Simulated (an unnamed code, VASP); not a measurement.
**SnS: VASP beside the unnamed code**

Wanted: the spread between two codes on one cell, functional and k mesh. The cell comes out of the VASP series on this material, whose earlier steps may have relaxed, scaled or displaced it; both programs get it as it stands.

Program: the unnamed code. Level of theory: plane waves, with VASP 6.6.1 beside it; relaxation of cell and atoms at LDA and relaxation of cell and atoms at PBEsol with D3(BJ). Results are calculated unless marked as measured.

**1. The structure**

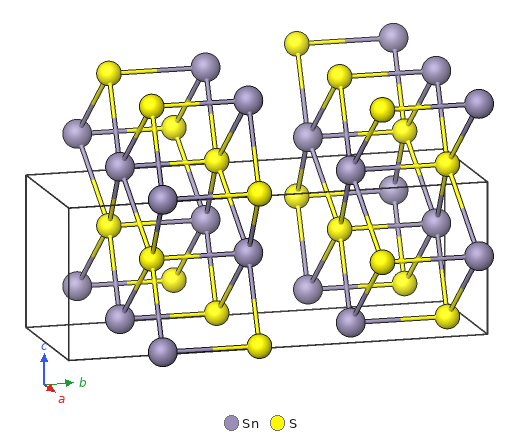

Start, viewed slightly off an axis; tin purple, sulfur yellow. 2×1×2 cells are drawn. This picture shows the conventional cell, with its axes. Some periodic images of atoms are drawn too.

**2. VASP: relaxation of cell and atoms, LDA**

The relaxed volume is the usual yardstick between codes: its relative difference is about their pressure difference at one cell divided by the bulk modulus.

Lines of VASP's logs that name or quote its potential files are left out.

Input file INCAR:

```
SYSTEM = SnS
PREC = Accurate
ENCUT = 450
EDIFF = 1E-06
NELM = 100
ISMEAR = 0
SIGMA = 0.03
LREAL = .FALSE.
ALGO = Normal
GGA = CA
NBANDS = 26
LORBIT = 11
LWAVE = .FALSE.
LCHARG = .FALSE.
KPAR = 4
IBRION = 2
NSW = 50
ISIF = 3
EDIFFG = -0.004
```

Input file POSCAR:

```
SnS
1.0
    2.0019773875     -5.5806370651      0.0000000000
    2.0019773875      5.5806370651      0.0000000000
    0.0000000000      0.0000000000      4.0040399602
Sn S
2 2
Direct
    0.1223292961      0.8776707039      0.7500000000
    0.8776707039      0.1223292961      0.2500000000
    0.3530556725      0.6469443275      0.7500000000
    0.6469443275      0.3530556725      0.2500000000
```

Input file KPOINTS:

```
Automatic mesh
0
Gamma
6 6 6
0 0 0
```

PAW data sets: Sn_d and S (LDA family, release 64).

On the command line:

```sh
mpirun -np 4 vasp_std
```

Numbers of over 12 decimals in the logs are rounded to 6 here.

Log:

```text
[banner, memory and clock lines left out]
running    4 mpi-ranks, on    1 nodes
 distrk:  each k-point on    1 cores,    4 groups
 distr:  one band on    1 cores,    1 groups

 POSCAR found type information on POSCAR SnS
 POSCAR found :  2 types and       4 ions
 LDA part: xc-table for (Slater(with rela. corr.)+CA(PZ))
 , standard interpolation
 POSCAR, INCAR and KPOINTS ok, starting setup
 FFT: planning ... GRIDC
 FFT: planning ... GRID_SOFT
 FFT: planning ... GRID
 WAVECAR not read
 entering main loop
       N       E                     dE             d eps       ncg     rms          rms(c)
DAV:   1     0.351116442743E+03    0.35112E+03   -0.18487E+04  2750   0.194E+03
DAV:   2     0.283714002053E+02   -0.32275E+03   -0.31612E+03  2760   0.473E+02
DAV:   3    -0.187251006102E+02   -0.47097E+02   -0.46278E+02  3406   0.162E+02
DAV:   4    -0.207663012090E+02   -0.20412E+01   -0.20338E+01  3146   0.356E+01
DAV:   5    -0.208263493302E+02   -0.60048E-01   -0.59998E-01  3654   0.644E+00    0.843E+00
DAV:   6    -0.202349680824E+02    0.59138E+00   -0.15198E+00  3602   0.760E+00    0.565E+00
DAV:   7    -0.202177645517E+02    0.17204E-01   -0.32030E-01  3506   0.268E+00    0.242E+00
DAV:   8    -0.202114405443E+02    0.63240E-02   -0.39449E-02  3542   0.143E+00    0.228E-01
DAV:   9    -0.202107490322E+02    0.69151E-03   -0.57345E-03  3478   0.534E-01    0.866E-02
DAV:  10    -0.202107525421E+02   -0.35099E-05   -0.45014E-04  3036   0.129E-01    0.526E-02
DAV:  11    -0.202107535793E+02   -0.10373E-05   -0.71064E-05  4142   0.565E-02    0.188E-02
DAV:  12    -0.202107528601E+02    0.71921E-06   -0.69435E-06  2692   0.153E-02
   1 F= -.20210753E+02 E0= -.20210746E+02  d E =-.202108E+02
[... from here on, the cycles between the ionic steps are left out ...]
   2 F= -.20210753E+02 E0= -.20210747E+02  d E =-.525592E-06
   3 F= -.20210760E+02 E0= -.20210754E+02  d E =-.757043E-05
   4 F= -.20210760E+02 E0= -.20210754E+02  d E =-.744472E-05
   5 F= -.20210760E+02 E0= -.20210754E+02  d E =-.755531E-05
   6 F= -.20210760E+02 E0= -.20210754E+02  d E =-.754349E-05
   7 F= -.20210760E+02 E0= -.20210754E+02  d E =-.753458E-05
   8 F= -.20210764E+02 E0= -.20210757E+02  d E =-.385748E-05
 trial-energy change:   -0.000004  1 .order   -0.000004   -0.000004   -0.000003
 step:   3.2139(harm=  3.2139)  dis= 0.00090  next Energy=   -20.210768 (dE=-0.783E-05)
 bond charge predicted
       N       E                     dE             d eps       ncg     rms          rms(c)
DAV:   1    -0.202107902011E+02   -0.25917E-04   -0.52070E-03  3502   0.437E-01    0.278E-02
DAV:   2    -0.202107777214E+02    0.12480E-04   -0.13021E-04  3640   0.111E-01    0.144E-02
DAV:   3    -0.202107701870E+02    0.75344E-05   -0.22017E-05  3540   0.527E-02    0.464E-03
DAV:   4    -0.202107700116E+02    0.17540E-06   -0.32379E-06  2324   0.142E-02
   9 F= -.20210770E+02 E0= -.20210762E+02  d E =-.961690E-05
 curvature:  -1.63 expect dE=-0.882E-05 dE for cont linesearch -0.293E-06
 trial: gam= 0.89594 g(F)=  0.143E-06 g(S)=  0.527E-05 ort = 0.943E-06 (trialstep = 0.612E+00)
 search vector abs. value=  0.111E-04
 reached required accuracy - stopping structural energy minimisation
```

From OUTCAR (step 2):

```text
ion  position               nearest neighbor table
   1  0.122  0.878  0.750-   3 2.58   4 2.84   4 2.84   4 2.84   4 2.84   2 3.39   2 3.39
   2  0.878  0.122  0.250-   4 2.58   3 2.84   3 2.84   3 2.84   3 2.84   1 3.39   1 3.39
   3  0.353  0.647  0.750-   1 2.58   2 2.84   2 2.84   2 2.84   2 2.84
   4  0.647  0.353  0.250-   2 2.58   1 2.84   1 2.84   1 2.84   1 2.84

  LATTYP: Found a base centered orthorhombic cell.
 ALAT       =     4.0039547750
 B/A-ratio  =     2.7875624869
 C/A-ratio  =     1.0000212753

 Subroutine GETGRP returns: Found  8 space group operations
 (whereof  4 operations were pure point group operations)

The static configuration has the point symmetry C_2h.
 The point group associated with its full space group is D_2h.

 Found     52 irreducible k-points:

   k-points           NKPTS =     52   k-points in BZ     NKDIM =     52   number of bands    NBANDS=     26

   dimension x,y,z NGX =    42 NGY =   42 NGZ =   28
   dimension x,y,z NGXF=    84 NGYF=   84 NGZF=   56

   ENCUT  =  450.0 eV  33.07 Ry    5.75 a.u.  10.25 10.25  6.93*2*pi/ulx,y,z

   NELECT =      40.0000    total number of electrons

 k-points in reciprocal lattice and weights: Automatic mesh
   0.00000000  0.00000000  0.00000000       0.005
   0.16666667 -0.00000000  0.00000000       0.019
   0.33333333  0.00000000  0.00000000       0.019
   0.50000000 -0.00000000  0.00000000       0.009
   0.16666667  0.16666667  0.00000000       0.009
   0.33333333  0.16666667  0.00000000       0.019
   0.50000000  0.16666667  0.00000000       0.019
  -0.33333333  0.16666667  0.00000000       0.019
  -0.16666667  0.16666667  0.00000000       0.009
[...]
-0.33333333  0.33333333  0.50000000       0.009
   0.50000000  0.50000000  0.50000000       0.005

 average (electrostatic) potential at core
       1 -99.6473       2 -99.6473       3 -84.9467       4 -84.9467

 E-fermi :   7.1238

 k-point     1 :       0.0000    0.0000    0.0000
  band No.  band energies     occupation
    ...
     16       2.9470      2.00000
     17       3.3699      2.00000
     18       4.2069      2.00000
     19       4.8205      2.00000
     20       6.2685      2.00000
     21      10.3553      0.00000
     22      11.0715      0.00000
     23      11.2114      0.00000
     24      11.8476      0.00000
     25      12.5070      0.00000
    ...

 k-point     2 :       0.1667   -0.0000    0.0000
  band No.  band energies     occupation
    ...
     16       3.2039      2.00000
     17       3.8718      2.00000
     18       4.9286      2.00000
     19       5.3098      2.00000
     20       6.2332      2.00000
     21       9.3900      0.00000
     22      10.7605      0.00000
     23      10.8525      0.00000
     24      11.5459      0.00000
     25      11.7946      0.00000
    ...

 k-point     3 :       0.3333    0.0000    0.0000
  band No.  band energies     occupation
    ...
     16       3.9056      2.00000
     17       4.5139      2.00000
     18       5.0964      2.00000
     19       6.0076      2.00000
     20       6.5733      2.00000
     21       8.2660      0.00000
     22       9.0237      0.00000
     23       9.6465      0.00000
     24      10.2203      0.00000
     25      10.9330      0.00000
    ...

  Total       -0.0150931     -0.0019085     -0.0143437      0.0000000      0.0000000      0.0000000
  in kB       -0.2700236     -0.0341438     -0.2566167      0.0000000      0.0000000      0.0000000
  external PRESSURE =      -0.1869281 kB  Pullay stress =       0.0000000 kB

  energy-cutoff  :      450.00
  volume of cell :       89.55
      direct lattice vectors                 reciprocal lattice vectors
     2.002185759 -5.584123308  0.000000000     0.249727078 -0.089539570 -0.000000000
     2.002185759  5.584123308 -0.000000000     0.249727078  0.089539570  0.000000000
     0.000000000 -0.000000000  4.004947705     0.000000000  0.000000000  0.249691150

 POSITION                                       TOTAL-FORCE (eV/Angst)
 -----------------------------------------------------------------------------------
      2.00219      4.21696      3.00371         0.000000     -0.001116      0.000000
      2.00219     -4.21696      1.00124         0.000000      0.001116     -0.000000
      2.00219      1.64149      3.00371         0.000000      0.000481     -0.000000
      2.00219     -1.64149      1.00124         0.000000     -0.000481      0.000000
 -----------------------------------------------------------------------------------
    total drift:                                0.000000      0.000000     -0.000000

  FREE ENERGIE OF THE ION-ELECTRON SYSTEM (eV)
  ---------------------------------------------------
  free  energy   TOTEN  =       -20.2107700116 eV

  energy  without entropy=      -20.2107542678  energy(sigma->0) =      -20.21076214

 reached required accuracy - stopping structural energy minimisation

 total charge
# of ion       s       p       d       tot
------------------------------------------
    1        1.360   0.757  10.017  12.134
    2        1.360   0.757  10.017  12.134
    3        1.356   2.329   0.000   3.685
    4        1.356   2.329   0.000   3.685
--------------------------------------------------
tot          5.432   6.173  20.035  31.639

[... 3 further parts left out ...]
```

CONTCAR:

```
SnS
   1.00000000000000
     2.0021857585846603   -5.5841233082139983    0.0000000000000000
     2.0021857585846603    5.5841233082139983   -0.0000000000000000
     0.0000000000000000   -0.0000000000000000    4.0049477054350042
  Sn              S
     2     2
Direct
     0.1224154540344062    0.8775845459655935    0.7500000000000000
     0.8775845459655935    0.1224154540344062    0.2500000000000000
     0.3530216422637321    0.6469783577362678    0.7500000000000000
     0.6469783577362678    0.3530216422637321    0.2500000000000000
```

**3. The unnamed code: relaxation of cell and atoms, LDA**

The unnamed code runs on its default PAW (the set named soft_2) files.

The same cell, functional (in two slightly different forms), mesh and smearing now go to the unnamed code, which takes its cutoff from its data sets.

Input file input.yaml:

```yaml
crystal:
  lattice:
    - [2.0019773875, -5.5806370651, 0.0]
    - [2.0019773875, 5.5806370651, 0.0]
    - [0.0, 0.0, 4.0040399602]
  atoms:
    - { symbol: Sn, position: [0.1223292961, 0.8776707039, 0.75] }
    - { symbol: Sn, position: [0.8776707039, 0.1223292961, 0.25] }
    - { symbol: S, position: [0.3530556725, 0.6469443275, 0.75] }
    - { symbol: S, position: [0.6469443275, 0.3530556725, 0.25] }
hamiltonian:
  xc: lda
  pseudopotentials: { kind: paw }
kpoints:
  mp_grid: { grid: [6, 6, 6] }
scf:
  occupations: { method: gaussian, width: 0.03 }
relax:
  f_tol: 0.01
  max_steps: 60
  cell: { stress_tol: 0.05 }
output:
  forces: true
  stress: true
```

On the command line:

```sh
dft run input.yaml --threads 4 --pin off --max-ram 9216MiB --backend cpu --events-out ev --progress --plain --runs-dir out
```

Log:

```text
Engine: dft, aarch64-unknown-linux-gnu
Pseudopotentials: kind: paw
Pseudopotential: Sn, paw, valence charge 14, recommended cutoff 420 eV (normal), Sn.paw
Pseudopotential: S, paw, valence charge 6, recommended cutoff 420 eV (normal), S.paw
Functional definition: SPW92
  exchange = slater_x
  correlation = pw_c
Crystal: 4 atoms, lattice volume = 89.469 Å³
Basis set: ecut = 420 eV, 1745 PW (Γ)
Bands: 24, of which v1, the nominal top of the filled ones, is band 20 counted from 1 (19 counted from 0)
Symmetry: 8 space group operations
Space group: Cmcm (ITA 63), of the structure as read, at distance tolerance 4.5e-5 Å
k-points: 52 of 216
Non-local potential: Sn, projectors of the file, l = 0: 2, l = 1: 2, l = 2: 2, l = 3: 2
Non-local potential: S, projectors of the file, l = 0: 2, l = 1: 2, l = 2: 2
PAW form: soft (Blöchl's): semilocal exchange-correlation on the pseudo side does not see the compensation charge
PAW frozen core: Sn, regenerated for the run's functional, and the local potential with it (the file was generated under x = pbe(κ = 0.804, μ = 0.219515), c = pbe(β = 0.066725))
PAW frozen core: S, regenerated for the run's functional, and the local potential with it (the file was generated under x = pbe(κ = 0.804, μ = 0.219515), c = pbe(β = 0.066725))
PAW one-centre angular grid: Sn, 590 points (default); XC on 64 Gauss nodes
PAW one-centre angular grid: S, 110 points (default); XC on 64 Gauss nodes
Initial density: superposition of atomic densities (neutral atoms: chi_scale 0, normalization atom), corrected by the library's trained network
Initial wavefunctions: pseudopotential atomic-orbital guess
Functional: x = slater, c = lda
SCF iter   1: F=—  HF=-13500.035623 eV  |F-HF|=—  |Δ(HF+E_count)|=         —  Δρ=6.63e-3  dr2=4.03e-2  ethr=1.77e-3  ⟨swp⟩=6.6  Hψ=6194  notcnv=0
preconditioner: auto → Resta (q_TF=auto, 2.386 Å⁻¹)  ε∞=3.3  [insulator: Δε(μ)=0.080 eV  Ē_g=16.220 eV  σ=0.030 eV  W_gap=0.94  n_scr=26 (ndim 8)  ℏωp=24.8 eV  f_vac=0.000  D(μ)=0.08/eV (n_scr^D=0)  ε∞_Penn≈3.3]
SCF iter   2: F=—  HF=-13500.020241 eV  |F-HF|=—  |Δ(HF+E_count)|=   1.54e-2  Δρ=3.12e-3  dr2=5.65e-3  ethr=1.01e-4  ⟨swp⟩=2.1  Hψ=1933  notcnv=0
SCF iter   3: F=—  HF=-13500.018058 eV  |F-HF|=—  |Δ(HF+E_count)|=   2.18e-3  Δρ=6.23e-4  dr2=3.62e-4  ethr=1.41e-5  ⟨swp⟩=2.0  Hψ=2485  notcnv=0
SCF iter   4: F=—  HF=-13500.017940 eV  |F-HF|=—  |Δ(HF+E_count)|=   1.18e-4  Δρ=2.16e-4  dr2=2.95e-5  ethr=9.04e-7  ⟨swp⟩=3.0  Hψ=2221  notcnv=0
SCF iter   5: F=—  HF=-13500.017935 eV  |F-HF|=—  |Δ(HF+E_count)|=   4.96e-6  Δρ=2.60e-5  dr2=5.66e-7  ethr=7.36e-8  ⟨swp⟩=2.5  Hψ=1734  notcnv=0
SCF iter   6: F=-13500.017935 eV  HF=-13500.017935 eV  |F-HF|=5.59e-8  |Δ(HF+E_count)|=   2.06e-9  Δρ=9.22e-6  dr2=5.44e-8  ethr=2.50e-10  ⟨swp⟩=5.1  Hψ=4953  notcnv=0
SCF 1 converged in 6 iterations: F = -13500.017935 eV  dr2 = 5.44e-8
  greatest PAW one-centre occupation: 0.993 electrons in one spin orbital (limit 2), on the Sn atom at site 1 (counted from 0), in its partial waves of l = 2
relax step   1: F+E_penalty+E_count = -13500.01793471 eV  Δ(F+E_penalty+E_count) = +0.000e0 eV  max|allowed force component| = 1.353e-2 eV/Å  Δτ_max = 0.0000 Å  P = -0.007 GPa  Ω = 89.469 Å³  (6 SCF iters, dr2 threshold 1.00e-7 eV, accepted)
[...]
relax step   2: F+E_penalty+E_count = -13500.01761742 eV  Δ(F+E_penalty+E_count) = +3.173e-4 eV  max|allowed force component| = 3.355e-2 eV/Å  Δτ_max = 0.0110 Å  P = +0.005 GPa  Ω = 89.737 Å³  energy of the carried Pulay correction = -5.909e-5 eV  (5 SCF iters, dr2 threshold 1.14e-8 eV, rejected (line search))
[...]
relax step   3: F+E_penalty+E_count = -13500.01797993 eV  Δ(F+E_penalty+E_count) = -4.522e-5 eV  max|allowed force component| = 1.631e-3 eV/Å  Δτ_max = 0.0032 Å  P = -0.005 GPa  Ω = 89.557 Å³  energy of the carried Pulay correction = -1.939e-5 eV  (7 SCF iters, accepted)
[...]
relax step   4: F+E_penalty+E_count = -13500.01800072 eV  Δ(F+E_penalty+E_count) = -2.079e-5 eV  max|allowed force component| = 1.650e-3 eV/Å  Δτ_max = 0.0000 Å  P = -0.005 GPa  Ω = 89.557 Å³  stress off target by 1.50e-2 GPa  SCF on the basis re-selected at this cell (its energy is not comparable with the rows above)  (5 SCF iters)
basis re-selected at this cell: Δ(F+E_penalty+E_count) = -2.079e-5 eV, ΔP = +0.000 GPa vs the last step (what re-selecting the basis moved, of the pressure what is left beyond the Pulay correction that the steps carried, after the strain that the cell walked since its last selection, with what the two solves' SCF thresholds leave and, on support functions, any second-order correction that the steps lacked; it is no m [...]
SCF converged after 5 iterations
Free energy (F): -13500.018001 eV
Harris-Foulkes:  -13500.018001 eV  (|F-HF|=1.46e-11)
Internal energy: -13500.017991 eV  (E = F + TS)
E sigma→0 (E₀):  -13500.017996 eV
Entropy (-TS):   -0.000010 eV (-0.003 meV/atom)
Fermi energy:    9.281578 eV
--- Per-component energies (eV) ---
  E_band       = -172.512494
  E_kinetic    = 589.070418
  E_local      = -2018.214845  (includes V_loc(G=0)·N_el)
  E_nonlocal   = 2.678170
  E_hartree    = 1170.760857
  E_xc         = -953.036135
  E_vxc        = -375.353155  (∫ρ·V_xc dr)
  E_paw        = -9121.893261  (= ΣΔE_a)
  E_vpaw       = -712.214851  (= ΣTr[D̂ρ^β])
  E_aug_tail   = 0.000002  (compensation charges beyond the density's cutoff)
  E_ewald      = -3170.539388
  E_core_change = 1.156192  (= ΣΔE_core)
  E_smearing   = -0.000010  (= −TS)
  E_closure    = 0.000000  (closes the sum)
  Σ components = -13500.018001   (vs F -13500.018001, Δ=0.00e0)
--- Forces (eV/Å), atoms counted from 1 ---
  atom   1  Sn     0.00000000     0.00090446     0.00000000
  atom   2  Sn     0.00000000    -0.00090446     0.00000000
  atom   3  S      0.00000000     0.00164981     0.00000000
  atom   4  S      0.00000000    -0.00164981     0.00000000
  max |Σ_I F_I| component: 2.17e-19 eV/Å
--- Stress (GPa, compression-positive) ---
       -0.015011       0.000000       0.000000
        0.000000       0.007371       0.000000
        0.000000       0.000000      -0.006627
  P = ⅓ Tr σ = -0.0048 GPa (-0.048 kbar)
--- Relaxed structure (3 steps of the walk, 2 accepted, 1 SCFs on fresh bases) ---
  F+E_penalty+E_count = -13500.01800072 eV   max|allowed force component| = 1.650e-3 eV/Å   (the final SCF, on the basis selected at the relaxed cell)
  cell:  # Å, volume = 89.5567 Å³
    - [2.001442, -5.587255, 0.0]
    - [2.001442, 5.587255, 0.0]
    - [0.0, 0.0, 4.004300]
  atoms:
    - { symbol: Sn, position: [0.122619, 0.877381, 0.75] }
    - { symbol: Sn, position: [0.877381, 0.122619, 0.25] }
    - { symbol: S, position: [0.353023, 0.646977, 0.75] }
    - { symbol: S, position: [0.646977, 0.353023, 0.25] }
```

Run time: 5.3 s. Hardware: 4 threads of Arm Neoverse V2, shared host; peak memory 0.44 GiB; 20 s of CPU time.

**4. Side by side**

Known differences besides the PAW data sets themselves: the two LDA forms differ slightly; both relaxations stop at a tolerance, which leaves soft axes loose, and VASP keeps its plane-wave basis; the cutoff is 420 eV in the unnamed code and 450 eV in VASP; the unnamed code makes its cores anew for this functional, VASP keeps those of its LDA data sets; the unnamed code adds a Pulay correction to the stress that steers its cell, VASP none. Total energies have different zeros and are not compared.

Both answers:

```tsv
quantity	unnamed code	VASP	difference
volume (Å³)	89.56	89.55	+0.00 %
edge a after relaxation, in the typed setting (Å)	5.935	5.932	+0.05 %
edge c after relaxation, in the typed setting (Å)	4.004	4.005	-0.01 %
```

The walks stopped with 0.00 GPa left in the unnamed code and -0.02 GPa in VASP; each walk ends within a tolerance, so the volume difference is uncertain by about these residues over the bulk modulus, most in soft cells.

(Continued in part 2 of 2.)

[Lines on the potential files, build, host, timing and source positions are cut from VASP's logs without a mark.]

[Logs are printed without paths, hosts, clocks, repeated set-up lines and the standing remarks that a program may print on its own settings, such as how far it seeks lower states.]

[Hosts, paths, dates, database ids (printed as entryN), source tags and the programs' standing remarks are cut or masked in the printed files.]
